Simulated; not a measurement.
**Molecular dynamics, with input and output: Sn$_{10}$H$_{15}$ (charge +1) (part 1 of 2)**

The run: molecular dynamics of Sn$_{10}$H$_{15}$ (Sn10H16 off sphere), charge +1. Method and program: UKS PBE-d4/def2-SVP.

The geometry comes from this level: PBE-D4/def2-SVP. Figures and captions count atoms from 1; the log counts them from 0 in places.

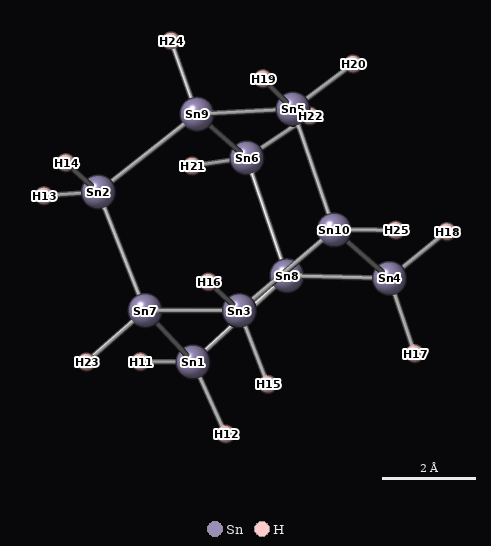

Fig. 1: The starting structure (ball-and-stick view, seen at a tilt; atoms are numbered from 1 in the order of the input). Sticks mark near contacts. Bond lengths as drawn: H–Sn 1.73 to 1.74 Å and Sn–Sn 2.81 to 2.86 Å.

### The input
```yaml
crystal:
  periodic: [false, false, false]
  atoms:
    - {symbol: Sn, position_ang: [0.047724, -3.412693, 0.043542]}
    - {symbol: Sn, position_ang: [0.136547, -0.150338, -3.195964]}
    - {symbol: Sn, position_ang: [-3.201908, -0.140698, 0.138844]}
    - {symbol: Sn, position_ang: [0.041541, -0.036788, 3.413772]}
    - {symbol: Sn, position_ang: [0.134779, 3.194426, 0.141555]}
    - {symbol: Sn, position_ang: [3.411707, -0.033416, 0.036086]}
    - {symbol: Sn, position_ang: [-1.567528, -1.687087, -1.558926]}
    - {symbol: Sn, position_ang: [1.502201, -1.492768, 1.499006]}
    - {symbol: Sn, position_ang: [1.672061, 1.563753, -1.567832]}
    - {symbol: Sn, position_ang: [-1.570009, 1.561984, 1.682022]}
    - {symbol: H, position_ang: [1.146759, -4.371995, -0.880063]}
    - {symbol: H, position_ang: [-0.859801, -4.387557, 1.142060]}
    - {symbol: H, position_ang: [1.161596, -1.175585, -4.135908]}
    - {symbol: H, position_ang: [-0.846248, 0.829254, -4.226519]}
    - {symbol: H, position_ang: [-4.161170, -1.154683, 1.156666]}
    - {symbol: H, position_ang: [-4.210712, 0.849192, -0.856401]}
    - {symbol: H, position_ang: [-0.871331, -1.135222, 4.383978]}
    - {symbol: H, position_ang: [1.135863, 0.886465, 4.378603]}
    - {symbol: H, position_ang: [-0.848878, 4.218794, -0.843547]}
    - {symbol: H, position_ang: [1.157155, 4.138442, 1.165513]}
    - {symbol: H, position_ang: [4.377578, -1.129399, -0.883997]}
    - {symbol: H, position_ang: [4.380494, 0.887448, 1.128694]}
    - {symbol: H, position_ang: [-2.498908, -2.819544, -2.491425]}
    - {symbol: H, position_ang: [2.795608, 2.499955, -2.506547]}
    - {symbol: H, position_ang: [-2.502221, 2.495560, 2.812889]}
basis:
  gaussian: {orbitals: def2-SVP}
total_charge: 1
magnetization: {spin_polarized: true, initial_magnetization: 0}
hamiltonian: {xc: {name: PBE}, dispersion: d4}
md: {timestep: 1 fs, n_steps: 25, ensemble: nvt_nose_hoover, temperature: 700, initial_velocities: maxwell_boltzmann, seed: 600}
scf: {omitted_lower_state_checks: [starts]}
```

Launch command:
```bash
dft run in.yaml --threads 2 --pin off --events-out ev --progress --plain --max-ram 22528MiB --backend cuda --devices 0, --max-vram 18GiB
```

### The program's output
```
Functional definition: PBE
  name "PBE"
  cite "Perdew, Burke & Ernzerhof, Phys. Rev. Lett. 77, 3865 (1996) doi:10.1103/PhysRevLett.77.3865"
  parent pbe
  parameter kappa = 0.804
  parameter beta = 0.06672455060314922
  exchange = pbe_x(kappa = kappa, mu = beta*pi^2/3)
  correlation = pbe_c(beta = beta)
these checks for a lower state are left out or cut short: starts
3780 factors; their error is unknown
mean field evaluation 1: about -58551.1749 eV, gradient 1.9e1 eV
mean field evaluation 2: about -58547.0772 eV, gradient 2.7e1 eV
mean field evaluation 4: about -58554.1275 eV, gradient 1.5e0 eV
mean field evaluation 8: about -58554.1418 eV, gradient 1.1e-1 eV
mean field evaluation 16: about -58554.1102 eV, gradient 2.1e-4 eV
mean field -58554.11023573 eV, -2151.8238617618 hartree, gradient 1.5e-5 eV, S^2 0.000000; 0 other end points of the search recorded, 0 dependent functions left out
the calculation of the forces begins
reference -58554.11032792 eV, -2151.8238651497 hartree; 117, 117 occupied and 218, 218 virtual orbitals, 3780 factors
md step     0: t =     0.00 fs  T =   700.0 K  F+E_penalty+E_count = -58555.51922005 eV  E_kin = 2.081086 eV  conserved = -58553.43813407 eV  (33 SCF iters)
these checks for a lower state are left out or cut short: starts, cluster_reference, orbital_swaps, neighbouring_geometries, increment
3780 factors; their error is unknown
mean field -58554.02424852 eV, -2151.8207017899 hartree, gradient 9.6e-6 eV, S^2 0.000000; 0 other end points of the search recorded, 0 dependent functions left out
the calculation of the forces begins
reference -58554.02434070 eV, -2151.8207051775 hartree; 117, 117 occupied and 218, 218 virtual orbitals, 3780 factors
md step     1: t =     1.00 fs  T =   671.9 K  F+E_penalty+E_count = -58555.43308677 eV  E_kin = 1.997489 eV  conserved = -58553.43559992 eV  (34 SCF iters, 3 dispersion substeps)
[... from here on the SCF iterations and repeated set-up lines of each step are left out, up to the last step ...]
md step     2: t =     2.00 fs  T =   600.6 K  F+E_penalty+E_count = -58555.21485941 eV  E_kin = 1.785640 eV  conserved = -58553.42924122 eV  (33 SCF iters, 3 dispersion substeps)
md step     3: t =     3.00 fs  T =   518.5 K  F+E_penalty+E_count = -58554.96329700 eV  E_kin = 1.541483 eV  conserved = -58553.42189993 eV  (33 SCF iters, 3 dispersion substeps)
md step     4: t =     4.00 fs  T =   461.7 K  F+E_penalty+E_count = -58554.79042714 eV  E_kin = 1.372658 eV  conserved = -58553.41798483 eV  (34 SCF iters, 3 dispersion substeps)
md step     5: t =     5.00 fs  T =   449.6 K  F+E_penalty+E_count = -58554.75589884 eV  E_kin = 1.336520 eV  conserved = -58553.41980731 eV  (35 SCF iters, 3 dispersion substeps)
md step     6: t =     6.00 fs  T =   474.0 K  F+E_penalty+E_count = -58554.83355816 eV  E_kin = 1.409215 eV  conserved = -58553.42508422 eV  (33 SCF iters, 3 dispersion substeps)
md step     7: t =     7.00 fs  T =   509.5 K  F+E_penalty+E_count = -58554.94321904 eV  E_kin = 1.514614 eV  conserved = -58553.42977259 eV  (34 SCF iters, 3 dispersion substeps)
md step     8: t =     8.00 fs  T =   531.2 K  F+E_penalty+E_count = -58555.00955426 eV  E_kin = 1.579300 eV  conserved = -58553.43195873 eV  (34 SCF iters, 3 dispersion substeps)
md step     9: t =     9.00 fs  T =   526.0 K  F+E_penalty+E_count = -58554.99355624 eV  E_kin = 1.563761 eV  conserved = -58553.43212291 eV  (34 SCF iters, 3 dispersion substeps)
md step    10: t =    10.00 fs  T =   491.5 K  F+E_penalty+E_count = -58554.88935818 eV  E_kin = 1.461128 eV  conserved = -58553.43123352 eV  (34 SCF iters, 3 dispersion substeps)
md step    11: t =    11.00 fs  T =   432.6 K  F+E_penalty+E_count = -58554.71177621 eV  E_kin = 1.286072 eV  conserved = -58553.42940350 eV  (34 SCF iters, 3 dispersion substeps)
md step    12: t =    12.00 fs  T =   360.8 K  F+E_penalty+E_count = -58554.49429449 eV  E_kin = 1.072724 eV  conserved = -58553.42595822 eV  (35 SCF iters, 3 dispersion substeps)
md step    13: t =    13.00 fs  T =   296.1 K  F+E_penalty+E_count = -58554.29631037 eV  E_kin = 0.880371 eV  conserved = -58553.42099191 eV  (35 SCF iters, 3 dispersion substeps)
md step    14: t =    14.00 fs  T =   264.1 K  F+E_penalty+E_count = -58554.19683879 eV  E_kin = 0.785220 eV  conserved = -58553.41733513 eV  (34 SCF iters, 3 dispersion substeps)
md step    15: t =    15.00 fs  T =   281.8 K  F+E_penalty+E_count = -58554.25024234 eV  E_kin = 0.837707 eV  conserved = -58553.41900069 eV  (34 SCF iters, 3 dispersion substeps)
md step    16: t =    16.00 fs  T =   340.4 K  F+E_penalty+E_count = -58554.43029461 eV  E_kin = 1.011931 eV  conserved = -58553.42579453 eV  (35 SCF iters, 3 dispersion substeps)
md step    17: t =    17.00 fs  T =   406.9 K  F+E_penalty+E_count = -58554.63410289 eV  E_kin = 1.209841 eV  conserved = -58553.43296783 eV  (35 SCF iters, 3 dispersion substeps)
md step    18: t =    18.00 fs  T =   445.4 K  F+E_penalty+E_count = -58554.75041486 eV  E_kin = 1.324125 eV  conserved = -58553.43655895 eV  (34 SCF iters, 3 dispersion substeps)
md step    19: t =    19.00 fs  T =   436.7 K  F+E_penalty+E_count = -58554.72162339 eV  E_kin = 1.298196 eV  conserved = -58553.43541264 eV  (18 SCF iters, 3 dispersion substeps)
md step    20: t =    20.00 fs  T =   386.4 K  F+E_penalty+E_count = -58554.56528935 eV  E_kin = 1.148904 eV  conserved = -58553.43006785 eV  (34 SCF iters, 3 dispersion substeps)
md step    21: t =    21.00 fs  T =   322.1 K  F+E_penalty+E_count = -58554.36527164 eV  E_kin = 0.957734 eV  conserved = -58553.42277710 eV  (35 SCF iters, 3 dispersion substeps)
md step    22: t =    22.00 fs  T =   280.2 K  F+E_penalty+E_count = -58554.23397222 eV  E_kin = 0.832932 eV  conserved = -58553.41770308 eV  (36 SCF iters, 3 dispersion substeps)
md step    23: t =    23.00 fs  T =   285.4 K  F+E_penalty+E_count = -58554.24860020 eV  E_kin = 0.848504 eV  conserved = -58553.41819807 eV  (35 SCF iters, 3 dispersion substeps)
md step    24: t =    24.00 fs  T =   336.0 K  F+E_penalty+E_count = -58554.40234700 eV  E_kin = 0.998848 eV  conserved = -58553.42329639 eV  (36 SCF iters, 3 dispersion substeps)
these checks for a lower state are left out or cut short: starts, cluster_reference, orbital_swaps, neighbouring_geometries, increment
3780 factors; their error is unknown
mean field evaluation 192: about -58553.2058 eV, gradient 8.6e-2 eV
mean field -58553.20582224 eV, -2151.7906251790 hartree, gradient 1.4e-5 eV, S^2 0.000000; 0 other end points of the search recorded, 0 dependent functions left out
the calculation of the forces begins
reference -58553.20591371 eV, -2151.7906285406 hartree; 117, 117 occupied and 218, 218 virtual orbitals, 3780 factors
these checks for a lower state are left out or cut short: starts
3780 factors; their error is unknown
mean field -58553.20582224 eV, -2151.7906251790 hartree, gradient 1.4e-5 eV, S^2 0.000000; 0 other end points of the search recorded, 0 dependent functions left out
the calculation of the forces begins
reference -58553.20591371 eV, -2151.7906285406 hartree; 117, 117 occupied and 218, 218 virtual orbitals, 3780 factors
md step    25: t =    25.00 fs  T =   407.3 K  F+E_penalty+E_count = -58554.61777560 eV  E_kin = 1.210846 eV  conserved = -58553.42887283 eV  (18 SCF iters, 3 dispersion substeps)
```

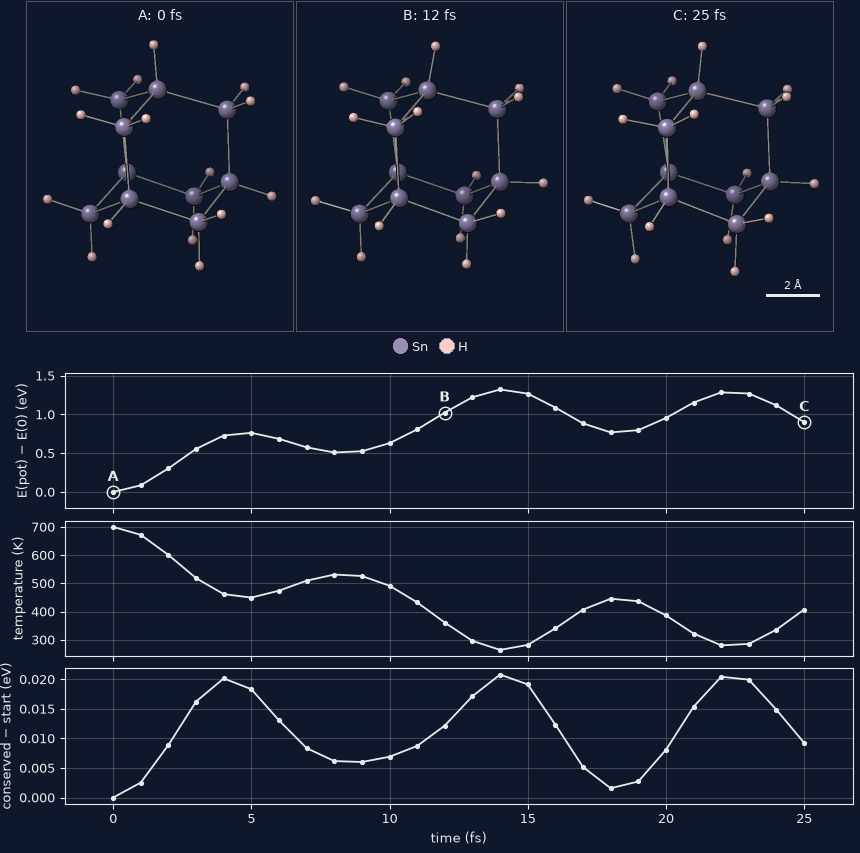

Fig. 2: Frames of the molecular dynamics (ball-and-stick, seen at a tilt) above the curves, on which the letters mark them. The trajectory kept here has 26 frames over 25 fs. The temperature starts at 700 K, ranges from 264 to 700 K and averages 345 K over the second half. The potential energy ends 0.901 eV above its first value. The conserved quantity stays within 0.021 eV. After an unweighted best fit of the last frame on the first, the root-mean-square displacement is 0.24 Å, and H11 has moved furthest (0.58 Å).

```
Total energy: -58554.61786707 eV, -2151.8425168693 hartree
Atom 0 at     0.084687    -3.443007     0.038305 Å, force    -0.681132     0.487036     0.642824 eV/Å
Atom 1 at     0.045747    -0.077195    -3.172242 Å, force     0.469990     0.287566    -0.785017 eV/Å
Atom 2 at    -3.241310    -0.233897     0.114166 Å, force    -0.341399    -0.822434     1.518766 eV/Å
Atom 3 at     0.082380     0.015217     3.412818 Å, force     0.030474     0.108918     0.983257 eV/Å
Atom 4 at     0.198972     3.220845     0.155805 Å, force    -0.304308    -1.226806     0.030799 eV/Å
Atom 5 at     3.400025    -0.117010     0.029167 Å, force    -0.097611     0.484133     0.136533 eV/Å
Atom 6 at    -1.510770    -1.675907    -1.610092 Å, force    -0.620691    -0.705928     0.209391 eV/Å
Atom 7 at     1.486291    -1.439352     1.542596 Å, force    -0.129199    -0.483170    -0.285614 eV/Å
Atom 8 at     1.651132     1.523282    -1.517642 Å, force     0.405653     0.445760     0.054957 eV/Å
Atom 9 at    -1.589681     1.590145     1.632624 Å, force     0.124415     0.367964     0.309810 eV/Å
Atom 10 at     1.396221    -4.412755    -0.415738 Å, force     0.181831    -0.308239    -0.404379 eV/Å
Atom 11 at    -1.130730    -4.318590     0.981872 Å, force     0.438596     0.206872    -0.178953 eV/Å
Atom 12 at     0.861128    -1.197121    -4.261532 Å, force    -0.075702     0.355012     0.242598 eV/Å
Atom 13 at    -0.792325     1.167161    -4.056328 Å, force    -0.088616    -0.248912     0.029481 eV/Å
Atom 14 at    -4.139172    -1.436325     1.306732 Å, force     0.725165     1.039669    -0.995550 eV/Å
Atom 15 at    -4.308180     0.969879    -0.478724 Å, force    -0.205970    -0.039500    -0.292449 eV/Å
Atom 16 at    -0.815251    -1.276444     4.248386 Å, force     0.246354     0.444303    -0.192685 eV/Å
Atom 17 at     1.285935     0.757758     4.544153 Å, force    -0.633793    -0.270884    -0.557470 eV/Å
Atom 18 at    -0.624807     4.191782    -0.913034 Å, force    -0.564795     0.580308    -0.565069 eV/Å
Atom 19 at     1.046630     4.168177     1.231111 Å, force     0.564958     0.412468     0.526267 eV/Å
Atom 20 at     4.250362    -1.029248    -1.095344 Å, force     0.344775    -0.509666    -0.336364 eV/Å
Atom 21 at     4.472409     0.679052     1.112528 Å, force     0.021046     0.113915     0.010662 eV/Å
Atom 22 at    -2.586122    -2.837511    -2.403059 Å, force     0.266825     0.274517     0.076109 eV/Å
Atom 23 at     2.547179     2.732013    -2.443340 Å, force     0.046412    -0.443019     0.008676 eV/Å
Atom 24 at    -2.149568     2.856516     2.763431 Å, force    -0.123279    -0.549883    -0.186578 eV/Å
Dipole moment:     0.172573    -0.385801     0.038855 e Å
Checks for a lower state left out: starts
```

### Trajectory as extended XYZ (Å, eV, eV/Å), 9 of the 26 frames kept, from step=0 to step=25
```
25
Properties=species:S:1:pos:R:3:forces:R:3 step=0 time_fs=0.0 energy=-58555.51922 temperature=700.0
Sn    0.0477   -3.4127    0.0435    0.0034  -0.0167   0.0030
Sn    0.1365   -0.1503   -3.1960   -0.0234   0.0243  -0.0041
Sn   -3.2019   -0.1407    0.1388   -0.0022   0.0227  -0.0239
Sn    0.0415   -0.0368    3.4138    0.0026  -0.0073   0.0184
Sn    0.1348    3.1944    0.1416   -0.0262   0.0050  -0.0254
Sn    3.4117   -0.0334    0.0361    0.0211  -0.0044   0.0008
Sn   -1.5675   -1.6871   -1.5589    0.0104  -0.0186   0.0090
Sn    1.5022   -1.4928    1.4990   -0.0035   0.0003  -0.0002
Sn    1.6721    1.5638   -1.5678    0.0176  -0.0070   0.0063
Sn   -1.5700    1.5620    1.6820    0.0108  -0.0077   0.0165
H     1.1468   -4.3720   -0.8801    0.0025   0.0019  -0.0040
H    -0.8598   -4.3876    1.1421   -0.0062   0.0033   0.0021
H     1.1616   -1.1756   -4.1359    0.0053  -0.0032   0.0062
H    -0.8462    0.8293   -4.2265   -0.0012   0.0000  -0.0077
H    -4.1612   -1.1547    1.1567    0.0041  -0.0049   0.0032
H    -4.2107    0.8492   -0.8564   -0.0109  -0.0004   0.0019
H    -0.8713   -1.1352    4.3840   -0.0039  -0.0022  -0.0032
H     1.1359    0.8865    4.3786    0.0027   0.0048  -0.0025
H    -0.8489    4.2188   -0.8435   -0.0014   0.0110   0.0017
H     1.1572    4.1384    1.1655    0.0060  -0.0040   0.0022
H     4.3776   -1.1294   -0.8840   -0.0009  -0.0040  -0.0034
H     4.3805    0.8874    1.1287   -0.0020   0.0054   0.0033
H    -2.4989   -2.8195   -2.4914   -0.0010   0.0023   0.0012
H     2.7956    2.5000   -2.5065   -0.0027  -0.0009   0.0022
H    -2.5022    2.4956    2.8129   -0.0010   0.0003  -0.0036
```

Run time: the run behind this (25 atoms in its input) took 2.5 min of wall time on one NVIDIA H100 GPU, with 2 threads of AMD EPYC 7R13. The host and GPU were shared, and the program was a development build.
